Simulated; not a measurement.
## Collinear magnetic orders of CrAgS2

Does CrAgS2 prefer parallel or opposed moments?

Calculated with an electronic-structure code; PBE with U = 3.5 eV on Cr d; plane-wave spin-polarised DFT, collinear, default PAW files, self-consistent single point.

The database entry behind the starting cell differs from later determinations by our own check (c about 0.3 % short), so it need not match the best structure at ambient conditions.

In doubt: couplings from runs with rigid moments are approximate, which bears on exchange couplings and what follows from them.

## Step 1: The starting structure

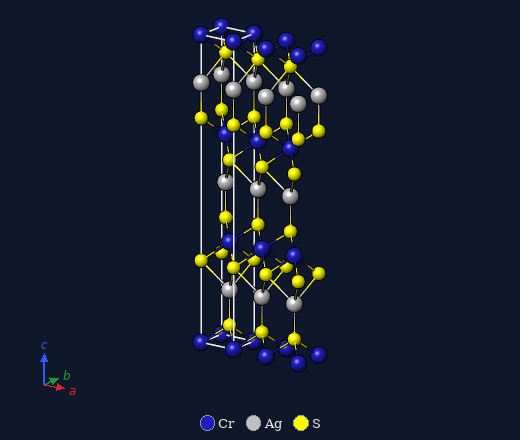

The cell as given, slightly off an axis (chromium blue, silver light grey, sulfur yellow). 3×1×1 cells are drawn. This picture shows the conventional cell, with its axes. Bonds to atoms that aren't drawn are left out. Some periodic images of atoms are drawn too.

## Step 2: Order 1, typed as ferro +

The first start has every moment pointing the same way.

Contents of input.yaml:

```yaml
crystal:
  lattice:
    - [1.7487, 1.0096124157, 6.827]
    - [-1.7487, 1.0096124157, 6.827]
    - [0.0, -2.0192248315, 6.827]
  atoms:
    - { symbol: Cr, position: [0.0, 0.0, 0.0], spin: 3.0 }
    - { symbol: Ag, position: [0.156, 0.156, 0.156] }
    - { symbol: S, position: [0.2713, 0.2713, 0.2713] }
    - { symbol: S, position: [0.7341, 0.7341, 0.7341] }
magnetization:
  spin_polarized: true
kpoints:
  mp_grid: { grid: [10, 10, 10] }
hamiltonian:
  xc: pbe
  hubbard: { sites: [{ species: Cr, l: d, u_eff: 3.5 }] }
scf:
  occupations: { method: fermi_dirac, width: 0.02 }
checkpoint:
  write: ground.run
  compress: false
  write_wavefunctions: false
  write_every: 100000
```

Started as:

```bash
dft run input.yaml --threads 2 --pin off --max-ram 5120MiB --backend cpu --events-out ev --progress --plain --runs-dir out
```

Numbers of over 12 decimals in the logs are rounded to 6 here.

The log of the run:

```text
basis.fft_grid_basis auto: the FFT boxes are laid along the combinations [[1, 0, -1], [0, 1, -1], [0, 0, 1]] of the cell's own vectors, 3.497, 3.497 and 7.119 Å long. The dense box has 24×24×48 points. Along the cell's own vectors, as sized, it would have 48×48×48, 4.00 times as many. Of the 6 symmetry operations that the crystal satisfies within crystal.symmetry.tolerance (time reversal apart; of a slab, those that  [...]
Cr: projections on atomic orbitals take those of the free atom [Ne] 3s2 3p6 3d5 4s1, of charge +0.00 (hamiltonian.pseudopotentials.projection_atoms); the dataset's partial waves leave at most 7.0e-7 of an orbital's norm unspanned inside its sphere
Ag: projections on atomic orbitals take those of the free atom [Ar 3d10] 4s2 4p6 4d10 5s1, of charge +0.00 (hamiltonian.pseudopotentials.projection_atoms); the dataset's partial waves leave at most 1.2e-5 of an orbital's norm unspanned inside its sphere
S: projections on atomic orbitals take those of the free atom [Ne] 3s2 3p4, of charge +0.00 (hamiltonian.pseudopotentials.projection_atoms); the dataset's partial waves leave at most 1.6e-7 of an orbital's norm unspanned inside its sphere
Engine: dft, aarch64-unknown-linux-gnu
Pseudopotentials: kind: paw
Pseudopotential: Cr, paw, valence charge 14, recommended cutoff 420 eV (normal), Cr.paw
Pseudopotential: Ag, paw, valence charge 19, recommended cutoff 420 eV (normal), Ag.paw
Pseudopotential: S, paw, valence charge 6, recommended cutoff 420 eV (normal), S.paw
Functional definition: PBE
  parameter kappa = 0.804
  parameter beta = 0.066725
  exchange = pbe_x(kappa = kappa, mu = beta*pi^2/3)
  correlation = pbe_c(beta = beta)
Crystal: 4 atoms, lattice volume = 72.319 Å³
Basis set: ecut = 420 eV, 1415 PW (Γ), FFT grids on a1−a3, a2−a3, a3
Bands: 29, of which v1, the nominal top of the filled ones, is band 23 counted from 1 (22 counted from 0)
Symmetry: 6 space group operations
Space group: R3m (ITA 160), of the structure as read, at distance tolerance 4.2e-5 Å
Magnetic group: BNS 160.65 (UNI 1295), of the structure as read, at distance tolerance 4.2e-5 Å
k-points: 116 of 1000 (time reversal used)
Non-local potential: Cr, projectors of the file, l = 0: 3, l = 1: 2, l = 2: 3, l = 3: 1
Non-local potential: Ag, projectors of the file, l = 0: 3, l = 1: 2, l = 2: 2, l = 3: 1
Non-local potential: S, projectors of the file, l = 0: 2, l = 1: 2, l = 2: 2
PAW form: soft (Blöchl's): semilocal exchange-correlation on the pseudo side does not see the compensation charge
PAW one-centre angular grid: Cr, 590 points (default); XC on 64 Gauss nodes
PAW one-centre angular grid: Ag, 590 points (default); XC on 64 Gauss nodes
PAW one-centre angular grid: S, 110 points (default); XC on 64 Gauss nodes
Initial density: superposition of atomic densities (chi_scale 0.1, normalization cell, long waves kept (reshape's long-wave potential 0.20 eV rms))
Starting moments: Σ|m| = 3 μB on 1 of 4 sites
Initial wavefunctions: pseudopotential atomic-orbital guess
Functional: x = pbe(κ = 0.804, μ = 0.219515), c = pbe(β = 0.066725)
SCF iter   1: F=—  HF=-12772.915995 eV  |F-HF|=—  |Δ(HF+E_count)|=         —  Δρ=5.72e-2 (↑5.72e-2 ↓3.26e-2)  dr2=1.51e1  dr2_m=3.70e-1  M=3.038 μB ∫|m|=4.159 μB  β_m=1.00  ethr=3.10e-3  ⟨swp⟩=5.9  Hψ=27386  notcnv=0
preconditioner: auto → Kerker (q_TF=auto, 2.521 Å⁻¹)  [metal: Δε(μ)=0.016 eV  Ē_g=7.902 eV  σ=0.020 eV  W_gap=0.19  n_scr=22 (ndim 8)  ℏωp=23.5 eV  f_vac=0.000  D(μ)=1.18/eV (n_scr^D=2)]
spin=Collinear: Kerker preconditioning applied to the charge; magnetization (m = ρ↑ − ρ↓) channel mixes plain (no charge-response kernel on spin).
SCF iter   2: F=—  HF=-12772.374893 eV  |F-HF|=—  |Δ(HF+E_count)|=   5.41e-1  Δρ=2.35e-2 (↑2.35e-2 ↓1.83e-2)  dr2=2.96e0  dr2_m=8.55e-2  M=3.000 μB ∫|m|=3.995 μB  β_m=0.30  ethr=3.10e-3  ⟨swp⟩=2.9  Hψ=13821  notcnv=0  defer=238
preconditioner: auto → Resta (q_TF=auto, 2.521 Å⁻¹)  ε∞=8.6  [insulator: Δε(μ)=0.424 eV  Ē_g=8.504 eV  σ=0.020 eV  W_gap=1.00  n_scr=22 (ndim 8)  ℏωp=23.5 eV  f_vac=0.000  D(μ)=0.00/eV (n_scr^D=0)  ε∞_Penn≈8.6]
spin=Collinear: Resta preconditioning applied to the charge; magnetization (m = ρ↑ − ρ↓) channel mixes plain (no charge-response kernel on spin).
SCF iter   3: F=—  HF=-12772.261602 eV  |F-HF|=—  |Δ(HF+E_count)|=   1.13e-1  Δρ=1.45e-2 (↑1.45e-2 ↓1.24e-2)  dr2=1.44e0  dr2_m=3.95e-2  M=3.000 μB ∫|m|=4.003 μB  β_m=0.30  ethr=3.10e-3  ⟨swp⟩=2.1  Hψ=9691  notcnv=0  defer=272
SCF iter   4: F=—  HF=-12772.117788 eV  |F-HF|=—  |Δ(HF+E_count)|=   1.44e-1  Δρ=7.71e-3 (↑7.71e-3 ↓6.49e-3)  dr2=1.47e-1  dr2_m=2.10e-2  M=3.000 μB ∫|m|=3.989 μB  β_m=0.30  ethr=3.10e-3  ⟨swp⟩=2.3  Hψ=9928  notcnv=0  defer=286
SCF iter   5: F=—  HF=-12772.168526 eV  |F-HF|=—  |Δ(HF+E_count)|=   5.07e-2  Δρ=8.40e-3 (↑8.40e-3 ↓4.38e-3)  dr2=4.28e-2  dr2_m=2.17e-2  M=3.000 μB ∫|m|=3.914 μB  β_m=0.30  ethr=3.26e-4  ⟨swp⟩=2.5  Hψ=9833  notcnv=0  defer=279
SCF iter   6: F=—  HF=-12772.210982 eV  |F-HF|=—  |Δ(HF+E_count)|=   4.25e-2  Δρ=5.18e-3 (↑5.18e-3 ↓3.67e-3)  dr2=1.41e-2  dr2_m=1.11e-2  M=3.000 μB ∫|m|=3.903 μB  β_m=0.30  ethr=9.52e-5  ⟨swp⟩=2.0  Hψ=8618  notcnv=0  defer=279
SCF iter   7: F=—  HF=-12772.235804 eV  |F-HF|=—  |Δ(HF+E_count)|=   2.48e-2  Δρ=3.64e-3 (↑2.23e-3 ↓3.64e-3)  dr2=4.31e-3  dr2_m=5.00e-3  M=3.000 μB ∫|m|=3.898 μB  β_m=0.30  ethr=3.14e-5  ⟨swp⟩=2.6  Hψ=10957  notcnv=0  defer=279
SCF iter   8: F=—  HF=-12772.250275 eV  |F-HF|=—  |Δ(HF+E_count)|=   1.45e-2  Δρ=3.84e-3 (↑3.84e-3 ↓2.25e-3)  dr2=4.68e-3  dr2_m=5.77e-3  M=3.000 μB ∫|m|=3.861 μB  β_m=0.30  ethr=9.58e-6  ⟨swp⟩=2.0  Hψ=12320  notcnv=0  defer=276
SCF iter   9: F=—  HF=-12772.258943 eV  |F-HF|=—  |Δ(HF+E_count)|=   8.67e-3  Δρ=2.55e-3 (↑2.55e-3 ↓1.89e-3)  dr2=7.87e-4  dr2_m=3.24e-3  M=3.000 μB ∫|m|=3.850 μB  β_m=0.30  ethr=9.58e-6  ⟨swp⟩=2.4  Hψ=11338  notcnv=0  defer=276
SCF iter  10: F=—  HF=-12772.264253 eV  |F-HF|=—  |Δ(HF+E_count)|=   5.31e-3  Δρ=2.40e-3 (↑2.40e-3 ↓1.49e-3)  dr2=1.03e-3  dr2_m=2.48e-3  M=3.000 μB ∫|m|=3.833 μB  β_m=0.30  ethr=1.75e-6  ⟨swp⟩=2.4  Hψ=9233  notcnv=0  defer=276
[...]
spin-set hold released at iteration 13 (site moments contracting): the magnetisation degrees of freedom join the quasi-Newton model from the next iteration; the mixer history was flushed
[...]
SCF iter  15: F=—  HF=-12772.273497 eV  |F-HF|=—  |Δ(HF+E_count)|=   1.85e-3  Δρ=8.19e-4 (↑8.19e-4 ↓2.82e-4)  dr2=2.88e-4  dr2_m=1.98e-4  M=3.000 μB ∫|m|=3.754 μB  β_m=0.63  ethr=2.64e-7  ⟨swp⟩=2.1  Hψ=12129  notcnv=0  defer=276
SCF iter  16: F=—  HF=-12772.273710 eV  |F-HF|=—  |Δ(HF+E_count)|=   2.13e-4  Δρ=1.86e-4 (↑1.18e-4 ↓1.86e-4)  dr2=3.70e-5  dr2_m=8.05e-6  M=3.000 μB ∫|m|=3.735 μB  β_m=0.78  ethr=2.64e-7  ⟨swp⟩=2.0  Hψ=12515  notcnv=0  defer=276
SCF iter  17: F=—  HF=-12772.273738 eV  |F-HF|=—  |Δ(HF+E_count)|=   2.78e-5  Δρ=5.14e-5 (↑4.62e-5 ↓5.14e-5)  dr2=6.76e-6  dr2_m=4.48e-7  M=3.000 μB ∫|m|=3.732 μB  β_m=0.89  ethr=8.23e-8  ⟨swp⟩=2.3  Hψ=10293  notcnv=0  defer=276
iter 18 met the thresholds in force, and the SCF goes on: an eigenvalue changes by 0.64 meV, over its tolerance of 0.50 meV (output.eigenvalues, Limitations)
SCF iter  18: F=-12772.273738 eV  HF=-12772.273738 eV  |F-HF|=1.33e-8  |Δ(HF+E_count)|=   4.21e-7  Δρ=5.14e-6 (↑5.13e-6 ↓5.14e-6)  dr2=1.87e-8  dr2_m=1.45e-8  M=3.000 μB ∫|m|=3.731 μB  β_m=0.95  ethr=2.22e-10  ⟨swp⟩=2.0  Hψ=20076  notcnv=0
iter 19 met the thresholds in force, and the SCF goes on: an eigenvalue changes by 0.67 meV, over its tolerance of 0.50 meV (output.eigenvalues, Limitations)
SCF iter  19: F=-12772.273738 eV  HF=-12772.273738 eV  |F-HF|=1.79e-8  |Δ(HF+E_count)|=   3.99e-8  Δρ=3.59e-6 (↑3.59e-6 ↓2.24e-6)  dr2=2.13e-8  dr2_m=9.70e-10  M=3.000 μB ∫|m|=3.731 μB  β_m=1.00  ethr=4.16e-11  ⟨swp⟩=1.0  Hψ=19012  notcnv=0
Mixer restart at iter 19: flushing history
SCF iter  20: F=-12772.273738 eV  HF=-12772.273738 eV  |F-HF|=4.71e-7  |Δ(HF+E_count)|=   7.04e-8  Δρ=1.42e-5 (↑1.42e-5 ↓7.16e-6)  dr2=4.93e-7  dr2_m=1.06e-8  M=3.000 μB ∫|m|=3.731 μB  β_m=1.00  ethr=4.16e-11  ⟨swp⟩=2.2  Hψ=11715  notcnv=0  defer=279  κ⁻¹=1.0e0(r=1)
SCF iter  21: F=-12772.273738 eV  HF=-12772.273738 eV  |F-HF|=1.30e-8  |Δ(HF+E_count)|=   6.97e-8  Δρ=1.98e-6 (↑1.98e-6 ↓1.42e-6)  dr2=1.44e-8  dr2_m=2.13e-10  M=3.000 μB ∫|m|=3.731 μB  ethr=4.16e-11  ⟨swp⟩=1.0  Hψ=19153  notcnv=0
SCF 1 converged in 21 iterations: F = -12772.273738 eV  dr2 = 1.44e-8
  greatest PAW one-centre occupation: 1.000 electrons in one spin orbital (limit 2), on the Ag atom at site 1 (counted from 0), in its partial waves of l = 0
SCF converged after 21 iterations
an eigenvalue changed by more than its tolerance at an iteration that met the thresholds in force, so the SCF went on 2 times, its first undamped step at iteration 19: the last check found none over its tolerance
Magnetization: 3.0000 μB (24.0000 up, 21.0000 down)
Absolute magnetization: 3.7313 μB (∫|ρ↑−ρ↓|, with the PAW one-centre terms)
Spin contamination: 0.1609 ħ² per cell (⟨S²⟩ above its minimum at these occupations)
Per-site moments (μB) at R_I (Å): [(2.921658, 0.984091), (-0.020939, 0.97410196125), (-0.150875, 0.97410196125), (-0.113841, 1.009126)]
Free energy (F): -12772.273738 eV
Harris-Foulkes:  -12772.273738 eV  (|F-HF|=1.30e-8)
Internal energy: -12772.273738 eV  (E = F + TS)
E sigma→0 (E₀):  -12772.273738 eV
Fermi energy:    10.495771 eV
--- Per-component energies (eV) ---
  E_band       = -583.832575
  E_kinetic    = 1084.324651
  E_local      = -5024.029231  (includes V_loc(G=0)·N_el)
  E_nonlocal   = 220.390053
  E_hartree    = 2195.841063
  E_xc         = -517.798399
  E_vxc        = -586.564216  (∫ρ·V_xc dr)
  E_hubbard    = 1.915614  (on-site DFT+U / exact-exchange correction)
  E_vhub       = -4.396923  (the Hubbard potential's part of the band-sum identity)
  E_paw        = -6301.280122  (= ΣΔE_a)
  E_vpaw       = -665.246568  (= ΣTr[D̂ρ^β])
  E_aug_tail   = 0.000693  (compensation charges beyond the density's cutoff)
  E_ewald      = -4431.638060
  E_smearing   = -0.000000  (= −TS)
  E_closure    = 0.000000  (closes the sum)
  Σ components = -12772.273738   (vs F -12772.273738, Δ=0.00e0)
Occupation matrices written to <dir>
```

Wall time 88 s (2 threads of Arm Neoverse N1, shared host); peak memory 0.68 GiB.

The column dr2 measures how far the density is from self-consistency, as an energy; F and HF (Harris–Foulkes) agree once it is small.

Site moment by atom:

```tsv
atom	site moment (μB)
Cr1	2.92
Ag2	-0.02
S3	-0.15
S4	-0.11
```

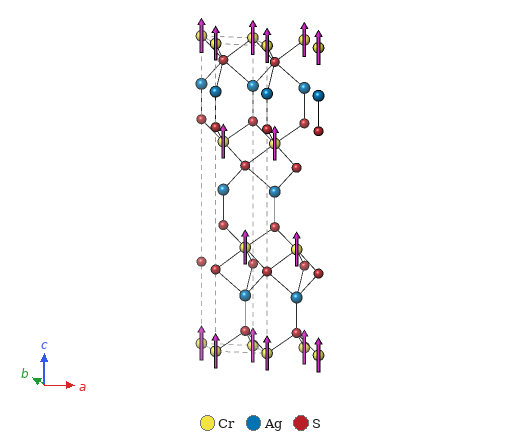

Site moment as arrows, the longest 2.92 μB. Up and down stand for the sign. Arrows give size and sign along the axis of quantisation, drawn up and down the page. Bonds to atoms that aren't drawn are left out. 2×1×1 conventional cells are drawn. Some periodic images of atoms are drawn too.

The run ends ferromagnetic, with moments up to 2.92 μB.

## Step 3: Order 2, typed as antiferro q=(0,0,1/2) +−

Wavevectors q are in fractions of the reciprocal vectors of the first cell as typed.

Now an order with opposed moments, at the same cutoff and smearing.

The shells start from the occupation matrices of the lowest run so far, in the hope that the orders share one orbital state.

The cell is doubled to 8 atoms to hold this order.

Contents of input.yaml:

```yaml
crystal:
  lattice:
    - [1.7487, 1.0096124157, 6.827]
    - [-1.7487, 1.0096124157, 6.827]
    - [0.0, -4.038449663, 13.654]
  atoms:
    - { symbol: Cr, position: [0.0, 0.0, 0.0], spin: 3.0 }
    - { symbol: Cr, position: [0.0, 0.0, 0.5], spin: -3.0 }
    - { symbol: Ag, position: [0.156, 0.156, 0.078] }
    - { symbol: Ag, position: [0.156, 0.156, 0.578] }
    - { symbol: S, position: [0.2713, 0.2713, 0.13565] }
    - { symbol: S, position: [0.2713, 0.2713, 0.63565] }
    - { symbol: S, position: [0.7341, 0.7341, 0.36705] }
    - { symbol: S, position: [0.7341, 0.7341, 0.86705] }
magnetization:
  spin_polarized: true
kpoints:
  mp_grid: { grid: [10, 10, 5] }
hamiltonian:
  xc: pbe
  hubbard:
    occupation_matrices:
      a0_more:
        matrix:
          - [0.9873, 0.0, 0.0, 0.0, 0.0]
          - [0.0, 0.6646, 0.0, 0.0, 0.2144]
          - [0.0, 0.0, 0.6646, 0.2144, 0.0]
          - [0.0, 0.0, 0.2144, 0.8433, 0.0]
          - [0.0, 0.2144, 0.0, 0.0, 0.8433]
      a0_less:
        matrix:
          - [0.0588, 0.0, 0.0, 0.0, 0.0]
          - [0.0, 0.1934, 0.0, 0.0, -0.0901]
          - [0.0, 0.0, 0.1934, -0.0901, 0.0]
          - [0.0, 0.0, -0.0901, 0.1265, 0.0]
          - [0.0, -0.0901, 0.0, 0.0, 0.1265]
    sites:
      - { site: 0, l: d, u_eff: 3.5, starting_ns: [{ spin: up, occupation_matrix: a0_more }, { spin: down, occupation_matrix: a0_less }] }
      - { site: 1, l: d, u_eff: 3.5, starting_ns: [{ spin: up, occupation_matrix: a0_less }, { spin: down, occupation_matrix: a0_more }] }
scf:
  occupations: { method: fermi_dirac, width: 0.02 }
  lower_state_search: "off"
checkpoint:
  write: ground.run
  compress: false
  write_wavefunctions: false
  write_every: 100000
```

The log of the run:

```text
[...]
Crystal: 8 atoms, lattice volume = 144.638 Å³
Basis set: ecut = 420 eV, 2823 PW (Γ)
Bands: 58, of which v1, the nominal top of the filled ones, is band 45 counted from 1 (44 counted from 0)
Symmetry: 2 space group operations
[...]
k-points: 141 of 500 (time reversal used)
[...]
Starting moments: Σ|m| = 6 μB on 2 of 8 sites
Starting magnetic order: antiferromagnet; a translation exchanges its spin sublattices: spin-degenerate at every k-point
[...]
SCF iter   1: F=—  HF=-25546.067034 eV  |F-HF|=—  |Δ(HF+E_count)|=         —  Δρ=3.60e-2 (↑3.60e-2 ↓3.60e-2)  dr2=1.87e1  dr2_m=4.21e-1  M=0.000 μB ∫|m|=7.290 μB  β_m=1.00  ethr=3.10e-3  ⟨swp⟩=6.0  Hψ=30760  notcnv=0  defer=75
[...]
SCF iter  20: F=-25544.479912 eV  HF=-25544.479912 eV  |F-HF|=3.53e-10  |Δ(HF+E_count)|=   1.03e-8  Δρ=6.39e-7 (↑6.39e-7 ↓6.39e-7)  dr2=1.44e-9  dr2_m=1.76e-10  M=0.000 μB ∫|m|=7.154 μB  ethr=1.11e-10  ⟨swp⟩=2.0  Hψ=14805  notcnv=0
SCF 1 converged in 20 iterations: F = -25544.479912 eV  dr2 = 1.44e-9
[...]
SCF converged after 20 iterations
Magnetization: 0.0000 μB (45.0000 up, 45.0000 down)
Absolute magnetization: 7.1598 μB (∫|ρ↑−ρ↓|, with the PAW one-centre terms)
[...]
Per-site moments (μB) at R_I (Å): [(2.862819, 0.984091), (-2.862819, 0.984091), (0.000296393, 0.97410196125), (-0.000296393, 0.97410196125), (-0.045931, 0.97410196125), (0.045931, 0.97410196125), (0.034765, 1.009126), (-0.034765, 1.009126)]
Free energy (F): -25544.479912 eV
[...]
Internal energy: -25544.479912 eV  (E = F + TS)
E sigma→0 (E₀):  -25544.479912 eV
Fermi energy:    10.560589 eV
[...]
--- Specified on-site occupations, and those of the state reported ---
  electrons in the specified blocks: 9.4034 specified, 9.4002 found
  site 1 (l=d) ↓: largest change of an orbital's occupation 0.0297; electrons 4.0031 specified, 3.9731 found; spectral distance 0.0256
  site 0 (l=d) ↑: largest change of an orbital's occupation 0.0297; electrons 4.0031 specified, 3.9731 found; spectral distance 0.0256
[...]
Occupation matrices written to <dir>
```

The job ended after 3.6 min (2 threads; peak memory 1.8 GiB).

Site moment by atom:

```tsv
atom	site moment (μB)
Cr1	2.86
Cr2	-2.86
Ag3	0.00
Ag4	0.00
S5	-0.05
S6	0.05
S7	0.03
S8	-0.03
```

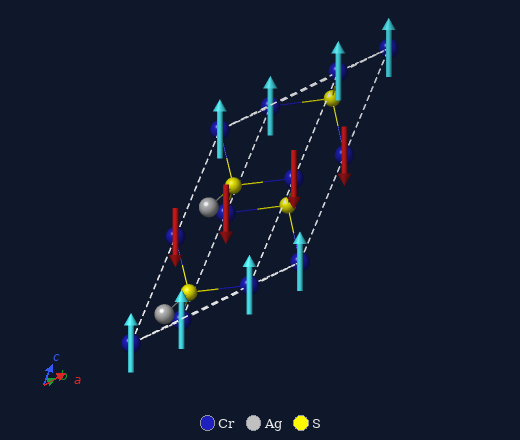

Site moment as arrows, the longest 2.86 μB. Up and down stand for the sign. Arrows give size and sign along the axis of quantisation, drawn up and down the page. The two directions have two colours. Bonds to atoms that aren't drawn are left out. Some periodic images of atoms are drawn too.

The run ends antiferromagnetic, with moments up to 2.86 μB, 8.45 meV an atom above the first run in free energy.

## Step 4: The states side by side

Lowest of the starts tried; no proof of the ground state. Ranking, by row:

```tsv
typed order	final state	order kept	energy over the lowest (meV an atom)	energy (meV a magnetic atom)	largest moment (μB)	net moment (μB a cell)	atoms
ferro +	ferromagnetic	yes	0	0	2.922	3	4
antiferro q=(0,0,1/2) +-	antiferromagnetic	yes	8.446	33.78	2.863	0	8
```

## Step 5: Summary of results

```yaml
lowest_state_found: ferromagnetic (typed ferro +)
largest_site_moment_in_that_state: 2.92 μB
net_moment_a_cell_in_that_state: 3 μB
next_state: antiferromagnetic, 33.8 meV a magnetic atom higher
```

**Reading.** Of the runs that finished, the ferromagnetic state from the start «ferro +» lies lowest, with moments up to 2.92 μB, 34 meV a magnetic atom below the next, an antiferromagnetic state. The moments on Cr change by no more than 3 % between the orders, so they keep their size. A coupling run on the lowest state with moments reads a negative rotation (-1.9 meV a cell at q = (-0.50, -0.50, -0.50) of its cell, a point of a coarse mesh), so another order, collinear or not, may lie lower; for orders in the ranking the self-consistent energies outweigh this reading.

What this leaves open: Only 2 distinct collinear end states were compared; further patterns, canted and longer-period orders are not in the ranking. The cell is a database entry; whether it is the phase that this substance takes at low temperature was not checked, so the results belong to this structure alone.

[Logs and program files are shortened in this print: banners, set-up blocks, solver, clock and traceback lines can be left out without a mark of their own.]

[Logs are printed without paths, hosts, clocks, repeated set-up lines and the standing remarks that a program may print on its own settings, such as how far it seeks lower states.]

[Hosts, paths, dates, database ids (printed as entryN), source tags and the programs' standing remarks are cut or masked in the printed files.]

[Where a cell is said to come from a database of computed structures, the database is the Materials Project.]
